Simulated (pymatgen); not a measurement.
# Replacing Si by Ge in SiC₂N₄: what the powder lines tell

SiC₂N₄ (space group Pn3̄m, No. 224), with a = 6.189 Å. Kinematic patterns for neutrons of 1.494 Å, with 40 % of the Si atoms replaced at random by Ge. Each pattern is scaled to its strongest line.

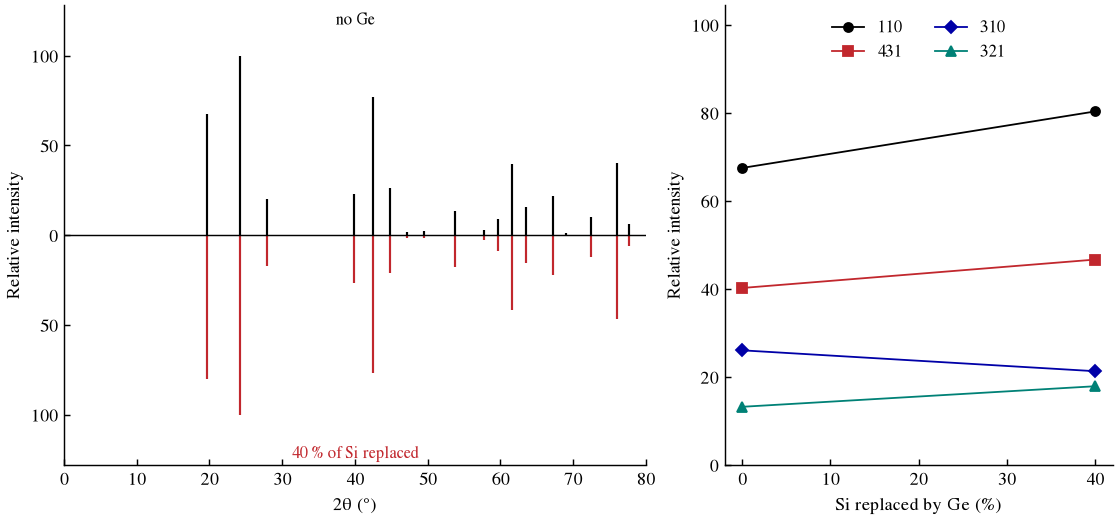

(110) at 19.66° changes most, from 67 % of the strongest line to 80 %. For neutrons Si has a scattering length of 4.1 fm and Ge one of 8.2 fm, so the site's average goes to 5.8 fm. The cell was kept fixed, so the lines stay where they are; in a real solid solution the lattice constants would change too and shift them.

Values given without a source come from calculations.

Measured cost of the runs behind these results (pymatgen, neutron powder pattern, SiC2N4): 2 runs, 1.5 to 1.6 s each, on 1 thread of Arm Neoverse V1, shared host.
